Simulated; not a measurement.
**AlBH₂ (singlet): one geometry, many settings at angle Al2–B1–H3 = 67.0°**

What do other methods and options give for AlBH₂ (singlet) at this geometry, and how long do they take?

Computed with an electronic-structure code, Gaussian basis. Level: the settings change from run to run.

6 further runs of the same task are left out: 1 for a mislabelled method, 4 that didn't finish, 1 set aside as unsound or not needed.

### 1 What is computed

The geometry derives from a PBE0/def2-TZVP stationary point (not a proven minimum). One angle is set to the value named; bond lengths are kept.

4 atoms, charge 0, spin multiplicity 1.

Atoms are counted from 1 here; the program's logs count them from 0.

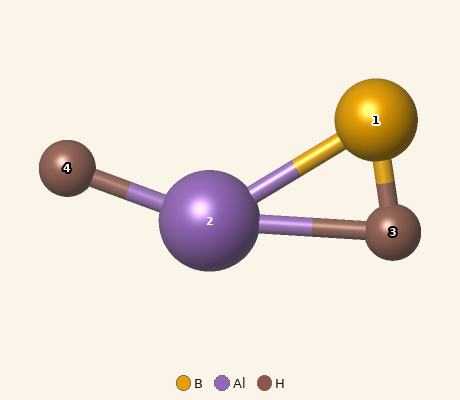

The geometry (boron amber, aluminium purple, hydrogen brown); atoms are numbered from 1 in the order of the file.

### 2 CISDT/6-31G

in.yaml reads:

```yaml
crystal:
  periodic: [false, false, false]
  atoms:
    - {symbol: B, position_ang: [0.000000, -1.068949, 1.026206]}
    - {symbol: Al, position_ang: [0.000000, 0.417006, -0.393187]}
    - {symbol: H, position_ang: [0.000000, 0.030486, 1.499980]}
    - {symbol: H, position_ang: [0.000000, 0.272073, -1.981683]}
basis:
  gaussian: {orbitals: 6-31G}
correlation: {active_space: {ras: {orbitals: [4, 0, 16], electrons: 8, max_holes: 3, max_particles: 3}, fixed_orbitals: true}}
accuracy: high
output: {forces: true}
```

The run is started by

```console
> dft run in.yaml --threads 1 --pin off --events-out ev --progress --plain --max-ram 2393MiB
```

The program printed:

```text
Functional definition: HF
  name "HF"
  cite "Fock, Z. Phys. 61, 126 (1930) doi:10.1007/BF01340294"
  parent pbe
  exchange = exact_x
  correlation = 0
603 factors; integrals over basis functions are off by at most 3.0e-9 eV
mean field evaluation 1: about -7278.1212 eV, gradient 8.3e0 eV
mean field evaluation 2: about -7278.1235 eV, gradient 8.3e0 eV
mean field evaluation 4: about -7278.6333 eV, gradient 1.3e0 eV
mean field evaluation 8: about -7278.6515 eV, gradient 6.8e-4 eV
mean field evaluation 16: about -7273.2727 eV, gradient 9.6e0 eV
mean field evaluation 32: about -7276.1078 eV, gradient 3.5e-8 eV
mean field evaluation 64: about -7269.3913 eV, gradient 7.9e0 eV
mean field -7278.65151375 eV, -267.4855094833 hartree, gradient 4.8e-8 eV, S^2 0.000000; 5 other end points of the search recorded, 0 dependent functions left out
reference -7278.65151375 eV, -267.4855094833 hartree; 10, 10 occupied and 16, 16 virtual orbitals, 603 factors
state -7282.22703334 eV, -267.6169074044 hartree
the calculation of the forces begins
Total energy: -7282.22703334 eV, -267.6169074044 hartree
Atom 0 at     0.000000    -1.068949     1.026206 Å, force     0.000000    -0.801754     0.224827 eV/Å
Atom 1 at     0.000000     0.417006    -0.393187 Å, force    -0.000000     0.112711    -2.659978 eV/Å
Atom 2 at     0.000000     0.030486     1.499980 Å, force     0.000000     0.204551     3.449480 eV/Å
Atom 3 at     0.000000     0.272073    -1.981683 Å, force    -0.000000     0.484491    -1.014329 eV/Å
Dipole moment:    -0.000000     0.333772     0.063909 e Å
```

Run time: 2.1 s. Hardware: 1 thread of Intel Xeon Platinum 8259CL at 2.50GHz, shared host.

From the report: 56,545 determinants.

### 3 CASCI(4,7)/6-31G

Edit in.yaml of step 2 so:

```diff
@@ -9,3 +9,3 @@
   gaussian: {orbitals: 6-31G}
-correlation: {active_space: {ras: {orbitals: [4, 0, 16], electrons: 8, max_holes: 3, max_particles: 3}, fixed_orbitals: true}}
+correlation: {active_space: {window: {electrons: 4, orbitals: 7}, fixed_orbitals: true, states: [{multiplicity: 1, weights: [1, 1]}, {multiplicity: 3, weights: [1]}]}}
 accuracy: high
```

Launched as before.

The program printed:

```text
Functional definition: HF
  name "HF"
  cite "Fock, Z. Phys. 61, 126 (1930) doi:10.1007/BF01340294"
  parent pbe
  exchange = exact_x
  correlation = 0
603 factors; integrals over basis functions are off by at most 3.0e-9 eV
mean field evaluation 1: about -7278.1212 eV, gradient 8.3e0 eV
mean field evaluation 2: about -7278.1235 eV, gradient 8.3e0 eV
mean field evaluation 4: about -7278.6333 eV, gradient 1.3e0 eV
mean field evaluation 8: about -7278.6515 eV, gradient 6.8e-4 eV
mean field evaluation 16: about -7273.2727 eV, gradient 9.6e0 eV
mean field evaluation 32: about -7276.1078 eV, gradient 3.5e-8 eV
mean field evaluation 64: about -7269.3913 eV, gradient 7.9e0 eV
mean field -7278.65151375 eV, -267.4855094833 hartree, gradient 4.8e-8 eV, S^2 0.000000; 5 other end points of the search recorded, 0 dependent functions left out
reference -7278.65151375 eV, -267.4855094833 hartree; 10, 10 occupied and 16, 16 virtual orbitals, 603 factors
state -7279.71012058 eV, -267.5244125667 hartree
state -7278.35420869 eV, -267.4745837236 hartree
state -7279.03220467 eV, -267.4994996166 hartree
the calculation of the forces begins
Total energy: -7279.03217798 eV, -267.4994986356 hartree
Atom 0 at     0.000000    -1.068949     1.026206 Å, force     0.000000    -0.123084    -0.420806 eV/Å
Atom 1 at     0.000000     0.417006    -0.393187 Å, force    -0.000000    -0.645409    -1.720035 eV/Å
Atom 2 at     0.000000     0.030486     1.499980 Å, force    -0.000000     0.313795     2.557854 eV/Å
Atom 3 at     0.000000     0.272073    -1.981683 Å, force    -0.000000     0.454698    -0.417014 eV/Å
Dipole moment:    -0.000000     0.382483     0.140487 e Å
```

It took 1.3 s on 1 thread of Intel Xeon Platinum 8259CL at 2.50GHz, shared host.

From the report: 221 determinants; active occupations (of the averaged states) 1.91, 1.24, 0.65, 0.16, 0.04, 0.01, 0.00.

### 4 MP2 on UHF/def2-SVP

in.yaml reads:

```yaml
crystal:
  periodic: [false, false, false]
  atoms:
    - {symbol: B, position_ang: [0.000000, -1.068949, 1.026206]}
    - {symbol: Al, position_ang: [0.000000, 0.417006, -0.393187]}
    - {symbol: H, position_ang: [0.000000, 0.030486, 1.499980]}
    - {symbol: H, position_ang: [0.000000, 0.272073, -1.981683]}
basis:
  gaussian: {orbitals: def2-SVP}
magnetization: {spin_polarized: true, initial_magnetization: 0}
correlation: {method: mp2, electrons: outside_noble_gas}
accuracy: high
scf: {lower_state_search: light}
```

The command is unchanged.

The program printed:

```text
Functional definition: HF
  name "HF"
  cite "Fock, Z. Phys. 61, 126 (1930) doi:10.1007/BF01340294"
  parent pbe
  exchange = exact_x
  correlation = 0
852 factors; integrals over basis functions are off by at most 3.6e-9 eV
mean field evaluation 1: about -7276.5539 eV, gradient 7.5e0 eV
mean field evaluation 2: about -7276.5848 eV, gradient 7.5e0 eV
mean field evaluation 4: about -7277.2599 eV, gradient 1.1e0 eV
mean field evaluation 8: about -7277.2864 eV, gradient 1.1e-3 eV
mean field evaluation 16: about -7277.5422 eV, gradient 1.6e0 eV
mean field evaluation 32: about -7278.3832 eV, gradient 9.8e-2 eV
mean field evaluation 64: about -7277.5829 eV, gradient 3.3e0 eV
mean field evaluation 96: about -7277.2864 eV, gradient 3.0e-8 eV
mean field evaluation 128: about -7277.2271 eV, gradient 4.9e-6 eV
mean field evaluation 160: about -7275.6283 eV, gradient 3.1e-6 eV
mean field evaluation 192: about -7276.1226 eV, gradient 6.9e-1 eV
mean field evaluation 224: about -7278.3524 eV, gradient 9.7e-1 eV
mean field evaluation 256: about -7278.1778 eV, gradient 1.6e0 eV
mean field evaluation 288: about -7277.7893 eV, gradient 6.4e-1 eV
mean field -7278.38595682 eV, -267.4757504461 hartree, gradient 2.8e-8 eV, S^2 1.140959; 27 other end points of the search recorded, 0 dependent functions left out
6 core orbitals not correlated: weight in the atoms' cores, before any rotation towards them, 1.000 or more for the frozen orbitals, at most 0.000 for the correlated occupied ones
reference -7278.38595682 eV, -267.4757504461 hartree; 4, 4 occupied and 32, 32 virtual orbitals, 852 factors
second order -2.83609497 eV of doubles, -0.00000000 eV of singles
Total energy: -7281.22205179 eV, -267.5799750138 hartree
```

It took 4.6 s on 1 thread of Intel Xeon Platinum 8259CL at 2.50GHz, shared host.

From the report: ⟨S²⟩ of the determinant 1.141 (pure singlet: 0.00). The determinant is far from a pure spin state, so its energy mixes those of several spin states (harmless only where they are near-degenerate, as at dissociation).

### 5 CCSD/cc-pVTZ

in.yaml reads:

```yaml
crystal:
  periodic: [false, false, false]
  atoms:
    - {symbol: B, position_ang: [0.000000, -1.068949, 1.026206]}
    - {symbol: Al, position_ang: [0.000000, 0.417006, -0.393187]}
    - {symbol: H, position_ang: [0.000000, 0.030486, 1.499980]}
    - {symbol: H, position_ang: [0.000000, 0.272073, -1.981683]}
basis:
  gaussian: {orbitals: cc-pVTZ}
magnetization: {spin_polarized: false}
hamiltonian: {xc: {name: r2SCAN}, pseudopotentials: {relativity: none}}
correlation: {method: ccsd, electrons: outside_noble_gas}
output: {forces: true}
```

Launched as before.

The program printed:

```text
Functional definition: r2SCAN
  name "r2SCAN"
  cite "Furness, Kaplan, Ning, Perdew & Sun, J. Phys. Chem. Lett. 11, 8208 (2020) doi:10.1021/acs.jpclett.0c02405"
  cite "Furness, Kaplan, Ning, Perdew & Sun, J. Phys. Chem. Lett. 11, 9248 (2020) doi:10.1021/acs.jpclett.0c03077"
  parent r2scan
  parameter k0 = 0.174
  parameter k1 = 0.065
  parameter a1 = 4.9479
  exchange = r2scan_x(k0 = k0, k1 = k1, a1 = a1)
  correlation = r2scan_c
547 factors; integrals over basis functions are off by at most 1.2e-3 eV
mean field evaluation 1: about -7294.4887 eV, gradient 3.0e1 eV
mean field evaluation 2: about -7294.4814 eV, gradient 3.0e1 eV
mean field evaluation 4: about -7298.5749 eV, gradient 6.1e0 eV
mean field evaluation 8: about -7298.8598 eV, gradient 2.8e-1 eV
mean field evaluation 16: about -7298.8590 eV, gradient 6.5e-5 eV
mean field evaluation 32: about -7284.7492 eV, gradient 1.5e1 eV
mean field -7298.85903242 eV, -268.2281220970 hartree, gradient 1.4e-6 eV, S^2 0.000000; 1 other end points of the search recorded, 0 dependent functions left out; unrestricted orbitals would lower it
unrestricted determinant -7281.60602203 eV, -267.5940856597 hartree, S^2 1.2317
6 core orbitals not correlated: weight in the atoms' cores, before any rotation towards them, 1.000 or more for the frozen orbitals, at most 0.000 for the correlated occupied ones
reference -7280.20241794 eV, -267.5425041610 hartree; 4, 4 occupied and 82, 82 virtual orbitals, 547 factors
second order -5.17295652 eV of doubles, -0.18109669 eV of singles
cycle   1  -5.64455900 eV  change   -2.9e-1 eV  update   9.4e-2
cycle   2  -5.90112074 eV  change   -2.6e-1 eV  update   4.6e-2
cycle   3  -6.02454023 eV  change   -1.2e-1 eV  update   2.5e-2
cycle   4  -6.02883920 eV  change   -4.3e-3 eV  update   8.8e-3
cycle   5  -6.03113960 eV  change   -2.3e-3 eV  update   4.9e-3
cycle   6  -6.02993884 eV  change    1.2e-3 eV  update   1.7e-3
cycle   7  -6.03032207 eV  change   -3.8e-4 eV  update   8.6e-4
cycle   8  -6.03091717 eV  change   -6.0e-4 eV  update   3.8e-4
cycle   9  -6.03085829 eV  change    5.9e-5 eV  update   1.7e-4
cycle  10  -6.03085814 eV  change    1.5e-7 eV  update   7.1e-5
cycle  11  -6.03089032 eV  change   -3.2e-5 eV  update   3.4e-5
cycle  12  -6.03089131 eV  change   -9.9e-7 eV  update   1.6e-5
cycle  13  -6.03090412 eV  change   -1.3e-5 eV  update   8.0e-6
cycle  14  -6.03090125 eV  change    2.9e-6 eV  update   3.6e-6
the calculation of the forces begins
Total energy: -7286.23331920 eV, -267.7641356943 hartree
Atom 0 at     0.000000    -1.068949     1.026206 Å, force     0.000000    -0.358584    -0.148782 eV/Å
Atom 1 at     0.000000     0.417006    -0.393187 Å, force     0.000000    -0.392065    -2.382482 eV/Å
Atom 2 at     0.000000     0.030486     1.499980 Å, force    -0.000000     0.237469     3.016735 eV/Å
Atom 3 at     0.000000     0.272073    -1.981683 Å, force    -0.000000     0.513180    -0.485471 eV/Å
Dipole moment:    -0.000000     0.436086     0.011222 e Å
```

Wall time 14 s (1 thread of Intel Xeon Platinum 8259CL at 2.50GHz, shared host); peak memory 0.32 GiB.

From the report: correlation -6.0309 eV; T1 0.020; largest double amplitude 0.23. The orbitals are Kohn-Sham ones, so correlation energy and T1 don't compare with those on Hartree-Fock orbitals.

### 6 BCCD on UHF/6-31G

in.yaml reads:

```yaml
crystal:
  periodic: [false, false, false]
  atoms:
    - {symbol: B, position_ang: [0.000000, -1.068949, 1.026206]}
    - {symbol: Al, position_ang: [0.000000, 0.417006, -0.393187]}
    - {symbol: H, position_ang: [0.000000, 0.030486, 1.499980]}
    - {symbol: H, position_ang: [0.000000, 0.272073, -1.981683]}
basis:
  gaussian: {orbitals: 6-31G}
magnetization: {spin_polarized: true, initial_magnetization: 0}
correlation: {method: bccd, electrons: all}
output: {forces: true}
```

Same command.

The program printed:

```text
Functional definition: HF
  name "HF"
  cite "Fock, Z. Phys. 61, 126 (1930) doi:10.1007/BF01340294"
  parent pbe
  exchange = exact_x
  correlation = 0
328 factors; integrals over basis functions are off by at most 2.5e-4 eV
mean field evaluation 1: about -7278.0812 eV, gradient 5.9e0 eV
mean field evaluation 2: about -7278.1173 eV, gradient 5.9e0 eV
mean field evaluation 4: about -7278.6327 eV, gradient 9.2e-1 eV
mean field evaluation 8: about -7278.6514 eV, gradient 9.1e-4 eV
mean field evaluation 16: about -7278.6501 eV, gradient 2.6e-1 eV
mean field evaluation 32: about -7279.6749 eV, gradient 3.0e-6 eV
mean field evaluation 64: about -7278.5238 eV, gradient 2.1e0 eV
mean field evaluation 96: about -7279.6566 eV, gradient 2.5e-1 eV
mean field evaluation 128: about -7278.6344 eV, gradient 1.3e-2 eV
mean field evaluation 160: about -7273.7900 eV, gradient 1.1e1 eV
mean field evaluation 192: about -7278.6344 eV, gradient 1.0e-2 eV
mean field evaluation 224: about -7278.3926 eV, gradient 3.0e0 eV
mean field evaluation 256: about -7279.6749 eV, gradient 9.0e-4 eV
mean field evaluation 288: about -7278.1592 eV, gradient 1.7e0 eV
mean field evaluation 320: about -7277.0973 eV, gradient 5.2e-1 eV
mean field evaluation 352: about -7278.8754 eV, gradient 4.1e-2 eV
mean field evaluation 384: about -7278.3690 eV, gradient 1.9e-1 eV
mean field evaluation 416: about -7278.4045 eV, gradient 2.9e-1 eV
mean field evaluation 448: about -7278.5715 eV, gradient 4.7e-1 eV
mean field evaluation 480: about -7278.3728 eV, gradient 2.9e-1 eV
mean field evaluation 512: about -7274.9748 eV, gradient 6.9e0 eV
mean field -7279.67487991 eV, -267.5231174958 hartree, gradient 3.0e-6 eV, S^2 0.863046; 15 other end points of the search recorded, 0 dependent functions left out
determinant -7279.67487991 eV, -267.5231174958 hartree, with singles and doubles -7282.34712674 eV, -267.6213207554 hartree
determinant -7278.87556224 eV, -267.4937431132 hartree, with singles and doubles -7281.63817222 eV, -267.5952671573 hartree
determinant -7278.63438640 eV, -267.4848800644 hartree, with singles and doubles -7281.73762744 eV, -267.5989220694 hartree
determinant -7278.34782576 eV, -267.4743491552 hartree, with singles and doubles -7281.26939913 eV, -267.5817149965 hartree
determinant -7277.28715448 eV, -267.4353702049 hartree, with singles and doubles -7280.24943299 eV, -267.5442319321 hartree
reference -7279.67487991 eV, -267.5231174958 hartree; 10, 10 occupied and 16, 16 virtual orbitals, 328 factors
second order -1.83610705 eV of doubles, -0.00000000 eV of singles
cycle   1  -2.71629975 eV  change   -4.4e-2 eV  update   3.8e-2
cycle   2  -2.70696896 eV  change    9.3e-3 eV  update   2.1e-2
cycle   3  -2.71431594 eV  change   -7.3e-3 eV  update   1.7e-2
cycle   4  -2.75151939 eV  change   -3.7e-2 eV  update   1.4e-2
cycle   5  -2.81367602 eV  change   -6.2e-2 eV  update   1.3e-2
cycle   6  -2.80722131 eV  change    6.5e-3 eV  update   1.4e-2
cycle   7  -2.94059834 eV  change   -1.3e-1 eV  update   1.3e-2
cycle   8  -2.67157792 eV  change    2.7e-1 eV  update   2.0e-2
cycle   9  -2.71662592 eV  change   -4.5e-2 eV  update   1.2e-2
cycle  10  -2.91134069 eV  change   -1.9e-1 eV  update   7.0e-3
cycle  11  -2.77588671 eV  change    1.4e-1 eV  update   1.1e-2
cycle  12  -2.76730692 eV  change    8.6e-3 eV  update   2.6e-3
cycle  13  -2.76005004 eV  change    7.3e-3 eV  update   2.0e-3
cycle  14  -2.78694944 eV  change   -2.7e-2 eV  update   2.0e-3
cycle  15  -2.75447525 eV  change    3.2e-2 eV  update   1.2e-3
cycle  16  -2.76875785 eV  change   -1.4e-2 eV  update   2.5e-3
cycle  17  -2.76705896 eV  change    1.7e-3 eV  update   1.2e-3
cycle  18  -2.77219642 eV  change   -5.1e-3 eV  update   1.2e-3
cycle  19  -2.77762389 eV  change   -5.4e-3 eV  update   7.1e-4
cycle  20  -2.77914515 eV  change   -1.5e-3 eV  update   2.0e-4
cycle  21  -2.77904307 eV  change    1.0e-4 eV  update   1.0e-4
cycle  22  -2.77936799 eV  change   -3.2e-4 eV  update   6.2e-5
cycle  23  -2.77932059 eV  change    4.7e-5 eV  update   3.7e-5
cycle  24  -2.77934845 eV  change   -2.8e-5 eV  update   2.0e-5
cycle  25  -2.77936046 eV  change   -1.2e-5 eV  update   1.3e-5
cycle  26  -2.77933486 eV  change    2.6e-5 eV  update   9.3e-6
cycle  27  -2.77934819 eV  change   -1.3e-5 eV  update   6.3e-6
cycle  28  -2.77934829 eV  change   -9.9e-8 eV  update   2.5e-6
cycle  29  -2.77934845 eV  change   -1.6e-7 eV  update   1.4e-6
cycle  30  -2.77934876 eV  change   -3.2e-7 eV  update   7.7e-7
cycle  31  -2.77934846 eV  change    3.0e-7 eV  update   4.0e-7
cycle  32  -2.77934794 eV  change    5.2e-7 eV  update   2.2e-7
cycle  33  -2.77934785 eV  change    8.9e-8 eV  update   1.4e-7
cycle  34  -2.77934786 eV  change  -8.9e-10 eV  update   8.9e-8
cycle  35  -2.77934796 eV  change   -1.1e-7 eV  update   6.4e-8
cycle  36  -2.77934797 eV  change   -7.4e-9 eV  update   5.0e-8
cycle  37  -2.77934824 eV  change   -2.7e-7 eV  update   4.1e-8
cycle  38  -2.77934802 eV  change    2.2e-7 eV  update   4.0e-8
cycle  39  -2.77934823 eV  change   -2.1e-7 eV  update   3.4e-8
cycle  40  -2.77934827 eV  change   -4.1e-8 eV  update   3.6e-8
cycle   1  -2.77934823 eV  update   1.2e-7
cycle   2  -2.77934839 eV  change   -1.6e-7 eV  update   6.6e-8
cycle   3  -2.77934856 eV  change   -1.7e-7 eV  update   4.3e-8
cycle   4  -2.77934866 eV  change   -9.3e-8 eV  update   2.6e-8
cycle   5  -2.77934868 eV  change   -2.1e-8 eV  update   1.7e-8
the calculation of the forces begins
mean field evaluation 544: about -7279.6749 eV, gradient 3.0e-6 eV
Total energy: -7282.45422859 eV, -267.6252566758 hartree
Atom 0 at     0.000000    -1.068949     1.026206 Å, force     0.000000    -0.795094     0.158319 eV/Å
Atom 1 at     0.000000     0.417006    -0.393187 Å, force    -0.000000     0.143511    -2.579278 eV/Å
Atom 2 at     0.000000     0.030486     1.499980 Å, force     0.000000     0.212915     3.461088 eV/Å
Atom 3 at     0.000000     0.272073    -1.981683 Å, force     0.000000     0.438667    -1.040129 eV/Å
Dipole moment:    -0.000000     0.322022     0.061014 e Å
```

Wall time 7.5 s (1 thread of Intel Xeon Platinum 8259CL at 2.50GHz, shared host).

From the report: ⟨S²⟩ of the determinant 0.863 (pure singlet: 0.00); correlation -2.7793 eV; largest double amplitude 0.29. The determinant is far from a pure spin state, so its energy mixes those of several spin states (harmless only where they are near-degenerate, as at dissociation).

### 7 All runs side by side

```csv
level,correlated,functions,energy (eV),time
CISDT/6-31G,valence,26,-7282.2270,2.1 s
"CASCI(4,7)/6-31G (mean of several states)",,26,-7279.0322,1.3 s
MP2 on UHF/def2-SVP,outside noble gas,42,-7281.2221,4.6 s
CCSD/cc-pVTZ (on r2SCAN orbitals),outside noble gas,92,-7286.2333,14 s
BCCD on UHF/6-31G,all,26,-7282.4542,7.5 s
```

### 8 Outcome

```
quantity                                             value
    runs                                                 5
quickest  CASCI(4,7)/6-31G (mean of several states), 1.3 s
 slowest           CCSD/cc-pVTZ (on r2SCAN orbitals), 14 s
```

**Reading.** Total energies in different bases, with other cores or another treatment of relativity can't be set against each other. CCSD/cc-pVTZ (on r2SCAN orbitals) took 10 times as long as CASCI(4,7)/6-31G (mean of several states); the jobs differ in more than the method.
